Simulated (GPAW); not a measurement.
# Core-hole calculation of the Se K edge in MnSe (F-43m), part 2 of 2

What does one-electron theory with a core hole give for the Se K edge of MnSe (F-43m)?

GPAW 26.7.0; X-ray absorption from dipole matrix elements to empty bands, plane-wave PAW LDA.

So far. Step 2 (Ground state of the crystal): The mesh shows no gap, so the system is treated as a metal and the core electron is put at the Fermi level (neutral cell). Step 3 (Spectrum without a core hole, ): The program stopped, so this step gives no result.

The database entry behind the starting cell is an old determination (1938), so it need not match the best structure at ambient conditions.

### Step 5. Spectrum with XCH, Se atom 1

The holes are 7.1 Å apart. In GPAW the data set carries the hole's charge, so charge=0 means a charged cell and charge=-1 a neutral one. The excited electron is kept in the cell, where it fills the lowest empty states and screens the hole. After the field has converged, empty bands are computed with the density fixed and the dipole matrix elements are summed.

The absorber has 4 Mn at 2.52 Å (tetrahedral, site symmetry -43m).

xas.py reads:

```python
import numpy as np
from ase import Atoms
from ase.parallel import parprint, paropen
from gpaw import GPAW, PW, FermiDirac, Mixer, MixerDif, setup_paths
from gpaw.test import gen
setup_paths.insert(0, '.')
gen('Se', name='fch1s', xcname='LDA', corehole=(1, 0, 1), write_xml=True)
from gpaw.mpi import world
world.barrier()

atoms = Atoms('Se6Mn6',
    cell=[[2.91, 5.82, 2.91],
     [5.82, -2.91, -2.91],
     [-2.91, 5.82, -2.91]],
    scaled_positions=[[0.125, 0, 0.625],
     [0.625, 0.33333333, 0.79166667],
     [0.125, 0.66666667, 0.95833333],
     [0.125, 0.33333333, 0.29166667],
     [0.625, 0.66666667, 0.45833333],
     [0.625, 0, 0.125],
     [0, 0, 0],
     [0.5, 0.33333333, 0.16666667],
     [0, 0.66666667, 0.33333333],
     [0, 0.33333333, 0.66666667],
     [0.5, 0.66666667, 0.83333333],
     [0.5, 0, 0.5]],
    magmoms=[0.0, 0.0, 0.0, 0.0, 0.0, 0.0, 4.0, 4.0, 4.0, 4.0, 4.0, 4.0],
    pbc=True)
atoms.calc = calc = GPAW(legacy_gpaw=True, mode=PW(430), xc='LDA', setups={0: 'fch1s'},
    kpts={'size': (3, 3, 3), 'gamma': True}, occupations=FermiDirac(0.1),
    charge=-1, mixer=MixerDif(0.05, 8, 50), maxiter=150,
    convergence={'density': 0.0001}, txt='scf.txt')
energy = atoms.get_potential_energy() + calc.get_reference_energy()
ef = calc.get_fermi_level()
out = dict(energy=energy, fermi=ef, forces=atoms.get_forces().tolist(), magmoms=atoms.get_magnetic_moments().tolist())
parprint(f'all-electron energy {energy:.4f} eV, Fermi level {ef:.4f} eV')
ev = np.array([[calc.get_eigenvalues(k, s) for k in range(len(calc.get_ibz_k_points()))] for s in range(calc.get_number_of_spins())])
out['homo'], out['lumo'], out['counts'] = ev[ev < ef].max(), ev[ev > ef].min(), sorted(set((ev < ef).sum((0, 2)).tolist()))
out['filled'] = (ev[:, 0] < ef).sum(1).tolist()

from ase.units import Ha
from gpaw.xas import dipole_matrix_elements
nb = int(calc.get_number_of_electrons() / 2) + 208
top, nb = nb, nb + 8 + nb // 12
nscf = calc.fixed_density(kpts={'size': (3, 3, 3), 'gamma': True}, nbands=nb,
    convergence={'bands': top, 'eigenstates': 1e-5}, maxiter=60, txt='nscf.txt')
cell = atoms.cell.array
ops = [cell.T @ U.T @ np.linalg.inv(cell.T) for U in nscf.wfs.kd.symmetry.op_scc]
E = np.arange(-6, 34, 0.1)
fwhm = np.interp(E, [4, 25], [2.33, 3.5])
Y, X, zero, highest = 0, 0, 1e9, 1e9
for spin in range(nscf.get_number_of_spins()):
    wfs = nscf.wfs
    A = dipole_matrix_elements(wfs.setups[0])
    eps = np.zeros((wfs.kd.nibzkpts, nb))
    d = np.zeros((3, A.shape[1], wfs.kd.nibzkpts, nb), complex)
    for kpt in wfs.kpt_u:
        if kpt.s == spin and 0 in kpt.P_ani:
            eps[kpt.k] = kpt.eps_n * Ha
            d[:, :, kpt.k] = (kpt.weight * wfs.nspins / 2) ** 0.5 * np.inner(A, kpt.P_ani[0])
    world.sum(eps)
    world.sum(d)
    T = np.einsum('amkn,bmkn->abkn', d, d.conj()).real
    T = sum(np.einsum('ai,ijkn,bj->abkn', R, T, R) for R in ops) / len(ops)
    empty = eps > ef
    zero, highest = min(zero, eps[empty].min()), min(highest, eps[:, top - 1].min())
    lines = [(eps, T, empty)] if spin == 0 else lines + [(eps, T, empty)]
for eps, T, empty in lines:
    f = np.einsum('aakn->akn', T).reshape(3, -1)
    x = eps.ravel() - zero
    w = np.interp(x, E, fwhm) / 2.35482
    g = np.exp(-0.5 * ((E[:, None] - x) / w) ** 2) / (w * (2 * np.pi) ** 0.5)
    Y = Y + (f * empty.ravel()) @ g.T
    X = X + (f * ~empty.ravel()) @ g.T
out.update(E=E.round(2).tolist(), xas=Y.tolist(), xes=X.tolist(), zero=zero, valid=highest - zero, nk=len(eps), nb=nb)
for i in range(0, len(E), 10):
    parprint(f'{E[i]:7.2f}', *(f'{v:10.3e}' for v in Y[:, i]))
import json
with paropen('out.json', 'w') as f:
    json.dump(out, f)
```

Launch:

```sh
OMP_NUM_THREADS=1 mpirun -n 4 gpaw python xas.py
```

Numbers of over 12 decimals in the logs are rounded to 6 here.

Log:

```text
Input parameters:
  charge: -1
  convergence: {density: 0.0001}
  kpts: {gamma: True,
         size: (3, 3, 3)}
  maxiter: 150
  mixer: {backend: pulay,
          beta: 0.05,
          method: difference,
          nmaxold: 8,
          weight: 50}
  mode: {ecut: 430.0,
         name: pw}
  occupations: {fixmagmom: False,
                name: fermi-dirac,
                width: 0.1}
  setups: {0: fch1s}

Initialize ...

[... PAW data sets ...]

Reference energy: -572154.691136  # eV

Spin-polarized calculation.
Initial magnetic moment: 24.000000

[... convergence settings ...]
Symmetries present (total): 2
  [... symmetry matrices ...]

27 k-points: 3 x 3 x 3 Monkhorst-Pack grid
10 k-points in the irreducible part of the Brillouin zone
       k-points in crystal coordinates                weights
   0:     0.00000000    0.00000000    0.00000000          1/27
   1:     0.00000000    0.33333333   -0.33333333          4/27
   2:     0.00000000    0.33333333    0.00000000          2/27
   3:     0.00000000    0.33333333    0.33333333          2/27
   4:     0.33333333   -0.33333333   -0.33333333          2/27
   5:     0.33333333    0.00000000    0.00000000          2/27
   6:     0.33333333    0.00000000    0.33333333          4/27
   7:     0.33333333    0.33333333   -0.33333333          4/27
   8:     0.33333333    0.33333333    0.00000000          4/27
   9:     0.33333333    0.33333333    0.33333333          2/27

Wave functions: Plane wave expansion
  Cutoff energy: 430.000 eV
  Number of coefficients (min, max): 5927, 6020
  Pulay-stress correction: 0.000000 eV/Ang^3 (de/decut=0.000000)
  Using FFTW library
  Wavefunction extrapolation:
    Improved wavefunction reuse through dual PAW basis

Occupation numbers: Fermi-Dirac:
  width: 0.1000  # eV

Eigensolver
   Davidson(niter=2)

Densities:
  Coarse grid: 35*35*35 grid
  Fine grid: 70*70*70 grid
  Total Charge: 0.000000

Density mixing:
  Method: difference
  Backend: pulay
  Linear mixing parameter: 0.05
  old densities: 8
  Width of damping distribution: 1.1
  Damping of long wavelength oscillations: 50

[... Hamiltonian set-up ...]
Number of atoms: 12
Number of atomic orbitals: 102
Number of bands in calculation: 95
Number of valence electrons: 127
Bands to converge: occupied

... initialized

Initializing position-dependent things.

Density initialized from atomic densities
Creating initial wave functions:
  95 bands from LCAO basis set

                 Se
              Mn
                   Se
                    Mn
          Se            Se
           Mn        Mn
               Se
            Mn
                 Se
                  Mn

Atomic positions and initial magnetic moments

Positions:
   0 Se    -1.455000    4.365000   -1.455000    ( 0.0000,  0.0000,  0.0000)
   1 Se     1.455000    7.275000   -1.455000    ( 0.0000,  0.0000,  0.0000)
   2 Se     1.455000    4.365000   -4.365000    ( 0.0000,  0.0000,  0.0000)
   3 Se     1.455000    1.455000   -1.455000    ( 0.0000,  0.0000,  0.0000)
   4 Se     4.365000    4.365000   -1.455000    ( 0.0000,  0.0000,  0.0000)
   5 Se     1.455000    4.365000    1.455000    ( 0.0000,  0.0000,  0.0000)
   6 Mn     0.000000    0.000000    0.000000    ( 0.0000,  0.0000,  4.0000)
   7 Mn     2.910000    2.910000    0.000000    ( 0.0000,  0.0000,  4.0000)
   8 Mn     2.910000   -0.000000   -2.910000    ( 0.0000,  0.0000,  4.0000)
   9 Mn    -0.000000    2.910000   -2.910000    ( 0.0000,  0.0000,  4.0000)
  10 Mn     2.910000    5.820000   -2.910000    ( 0.0000,  0.0000,  4.0000)
  11 Mn     0.000000    5.820000    0.000000    ( 0.0000,  0.0000,  4.0000)

Unit cell:
           periodic     x           y           z      points  spacing
  1. axis:    yes    2.910000    5.820000    2.910000    35     0.1920
  2. axis:    yes    5.820000   -2.910000   -2.910000    35     0.1764
[...]
iter:  26  -133.826144c  -7.04  -3.94    +28.0017
iter:  27  -133.826191c  -7.11  -4.03c   +28.0023
iter:  28  -133.826207c  -7.98c -4.15c   +28.0029

Converged after 28 iterations.

Dipole moment: (-8.797815, -3.828412, -8.797815) |e|*Ang

Total magnetic moment: (0.000000, 0.000000, 28.002879)
Local magnetic moments:
   0 Se ( 0.000000,  0.000000,  0.051881)
   1 Se ( 0.000000,  0.000000,  0.049136)
   2 Se ( 0.000000,  0.000000,  0.054214)
   3 Se ( 0.000000,  0.000000,  0.054214)
   4 Se ( 0.000000,  0.000000,  0.049136)
   5 Se ( 0.000000,  0.000000,  0.049275)
   6 Mn ( 0.000000,  0.000000,  4.032769)
   7 Mn ( 0.000000,  0.000000,  4.049763)
   8 Mn ( 0.000000,  0.000000,  4.031867)
   9 Mn ( 0.000000,  0.000000,  4.031867)
  10 Mn ( 0.000000,  0.000000,  4.049763)
  11 Mn ( 0.000000,  0.000000,  4.026821)

Energy contributions relative to reference atoms: (reference = -572154.691136)

Kinetic:       +115.010808
Potential:     -104.117968
External:        +0.000000
XC:            -145.004427
Entropy (-ST):   -0.263213
Local:           +0.416986
SIC:             +0.000000
--------------------------
Free energy:   -133.957814
Extrapolated:  -133.826207

Spin contamination: 0.999602 electrons
Showing only first 2 kpts
                      Up                     Down
 Kpt  Band  Eigenvalues  Occupancy  Eigenvalues  Occupancy
  0    61      2.04051    1.00000      5.34915    0.00050
  0    62      2.07744    1.00000      5.39797    0.00031
  0    63      2.20681    1.00000      5.43685    0.00021
  0    64      2.26811    1.00000      5.48480    0.00013

  1    61      2.05852    1.00000      5.42194    0.00024
  1    62      2.08967    1.00000      5.48701    0.00013
  1    63      2.14702    1.00000      5.49536    0.00012
  1    64      2.36077    1.00000      5.52285    0.00009

Fermi level: 4.58879

No gap
No difference between direct/indirect transitions

Forces in eV/Ang:
  0 Se    0.00607    0.00915    0.00607
  1 Se   -0.09291   -0.02043    0.05643
  2 Se    0.00125    0.00142    0.01118
  3 Se    0.01118    0.00142    0.00125
  4 Se    0.05643   -0.02043   -0.09291
  5 Se   -0.01726   -0.02601   -0.01726
  6 Mn   -0.43090    0.41159   -0.43090
  7 Mn    0.02779    0.02872    0.02721
  8 Mn   -0.42802   -0.43178    0.39750
  9 Mn    0.39750   -0.43178   -0.42802
 10 Mn    0.02721    0.02872    0.02779
 11 Mn    0.44379    0.45162    0.44379
Scalar-relativistic atomic LDA calculation for Se (Selenium, Z=34)
Core hole in 1s state (1s occupation: 1.0)
600 radial gridpoints.
|------------------------------------------------|
|------------------------------------------------|
[... the atom generator's iteration count ...]

Energy contributions:
-------------------------
Kinetic:    +1992.176532
XC:           -74.936171
Potential:  -3877.301897
-------------------------
Total:      -1960.061536

state      eigenvalue         ekin         rmax
-----------------------------------------------
1s^1.0 :  -473.814066   594.491378        0.029
2s^2.0 :   -62.777713   119.273514        0.162
2p^6.0 :   -56.419235   117.661311        0.128
3s^2.0 :    -8.945456    28.579454        0.490
3p^6.0 :    -6.765340    26.386029        0.482
3d^10.0:    -2.900021    21.587394        0.429
4s^2.0 :    -1.105925     4.504829        1.414
4p^4.0 :    -0.649487     3.202895        1.619
-----------------------------------------------
(units: Bohr and Hartree)

Generating PAW setup
Kinetic energy of the core from tauc = 1992.701230
Cutoffs:
rc(s)=1.600
rc(p)=1.900
rc(d)=1.600
rc(vbar)=1.440
rc(comp)=1.600
rc(nct)=1.900

Kinetic energy of the core states: 1970.355293
Charge: 1.0
Core electrons: 27.0
Valence electrons: 6.0
Pseudo-core charge: 0.688517
Shape function alpha=3.906
Pseudo-electron charge 7.123653
state    eigenvalue         norm
--------------------------------
4s(2) :    -1.105925     1.147115
*s    :    -0.105925
4p(4) :    -0.649487     1.035227
*p    :     0.350513
*d    :     0.000000
--------------------------------

Diagonalizing with gridspacing h=0.050

state   all-electron     PAW
-------------------------------
4s:      -1.105925    -1.106630
4p:      -0.649487    -0.650084
*d:                   -0.134651
*f:                   -0.017877
-------------------------------
all-electron energy -572288.5173 eV, Fermi level 4.5888 eV
  -6.00  3.247e-17  5.315e-17  3.247e-17
  -5.00  1.074e-14  1.675e-14  1.074e-14
  -4.00  1.323e-12  1.949e-12  1.323e-12
  -3.00  6.195e-11  8.524e-11  6.195e-11
  -2.00  1.153e-09  1.461e-09  1.153e-09
  -1.00  9.358e-09  1.080e-08  9.358e-09
  -0.00  3.833e-08  4.055e-08  3.833e-08
[...]
31.00  1.789e-07  1.704e-07  1.789e-07
  32.00  1.883e-07  1.832e-07  1.883e-07
  33.00  1.868e-07  1.884e-07  1.868e-07
```

Wall time 5.8 min (4 MPI ranks of Intel Xeon Platinum 8375C at 2.90GHz (Ice Lake), shared host); peak memory 0.59 GiB; 23 min of CPU time.

The Se K spectrum, Se atom 1, excited-electron core hole (neutral cell) (energy from the lowest empty level; intensity scaled to a mean of 1 over the first 20 eV):

```csv
E (eV),intensity
-2.0,0.01
-0.5,0.12
1.0,0.50
2.5,0.82
4.0,1.26
5.5,1.74
7.0,1.57
8.5,1.15
10.0,0.80
11.5,0.57
13.0,0.68
14.5,1.01
16.0,1.15
17.5,1.00
19.0,0.86
20.5,0.84
22.0,0.85
23.5,0.92
25.0,1.05
26.5,1.04
28.0,0.93
29.5,0.90
31.0,0.97
```

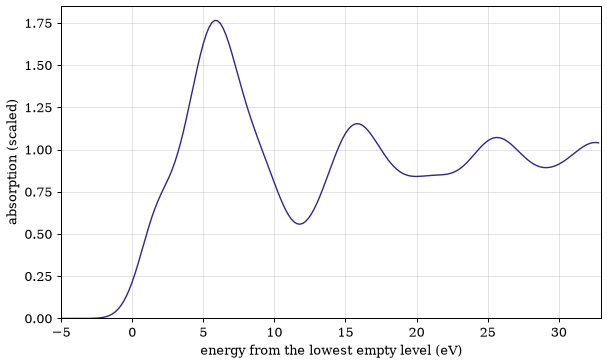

The Se K edge, Se atom 1, excited-electron core hole (neutral cell): main maxima at 5.8, 15.8 and 25.6 eV.

Main maxima below 30 eV (height): 5.8 eV (1.77), 15.8 eV (1.15) and 25.6 eV (1.07). A K edge sees empty p states on the absorber.

The energy difference (zero at 12636 eV) isn't read as a photon energy: for so heavy an absorber the terms left out (the hole's spin, the functional's error) amount to tens of eV or more.

### Step 6. What came out

```yaml
absorber_and_edge: Se K, atom 1 of the ground-state input (counted from 1)
surroundings: 4 Mn at 2.52 Å (tetrahedral, site symmetry -43m)
highest_intensity_below_24_ev: 5.8 eV above the zero, height 1.77
```

What this shows: The Se K edge of atom 1, with 4 Mn at 2.52 Å (tetrahedral, site symmetry -43m), has its highest intensity of the first 24 eV at 5.8 eV above the zero, 1.8 times the mean level of the first 20 eV (Gaussian full width 2.33 eV up to 4 eV, rising linearly to 3.5 eV at 25 eV). 1 further run of this session is left out of this account as redundant. The hole lies in one spin channel, while the script sums the empty states of both and takes the lower zero; where the two channels are split, this blurs and shifts the curve. The script folds with a Gaussian, whereas the core hole's own line is a Lorentzian, so the onset is too steep and the first peak too high. The unit cell's mesh shows no gap over 0.35 eV. That is right for a metallic compound; for a small-gap or correlated insulator it would be the fault of the functional or of the assumed magnetic order, and the hole would be screened too well. The spins start ferromagnetically in a simple order, which needn't be the measured one; gap and edge can depend on it. The mesh is coarse (0.35 Å⁻¹ between points), so small maxima may be mesh ripples. The structure is a published determination, not relaxed.

[Banner, clock and machine lines of the logs are left out without a mark of their own.]

[Logs are printed without paths, hosts, clocks, repeated set-up lines and the standing remarks that a program may print on its own settings, such as how far it seeks lower states.]

[Hosts, paths, dates, database ids (printed as entryN), source tags and the programs' standing remarks are cut or masked in the printed files.]

[Lists of maxima count a maximum above −3 eV only where it reaches 4 % of the highest in the window and stands out from its surroundings by 2 % of it (1.5 % where it reaches 55 %); shoulders and weaker maxima are passed over, and of the rest the first, up to two pre-edge ones and the few strongest are named.]
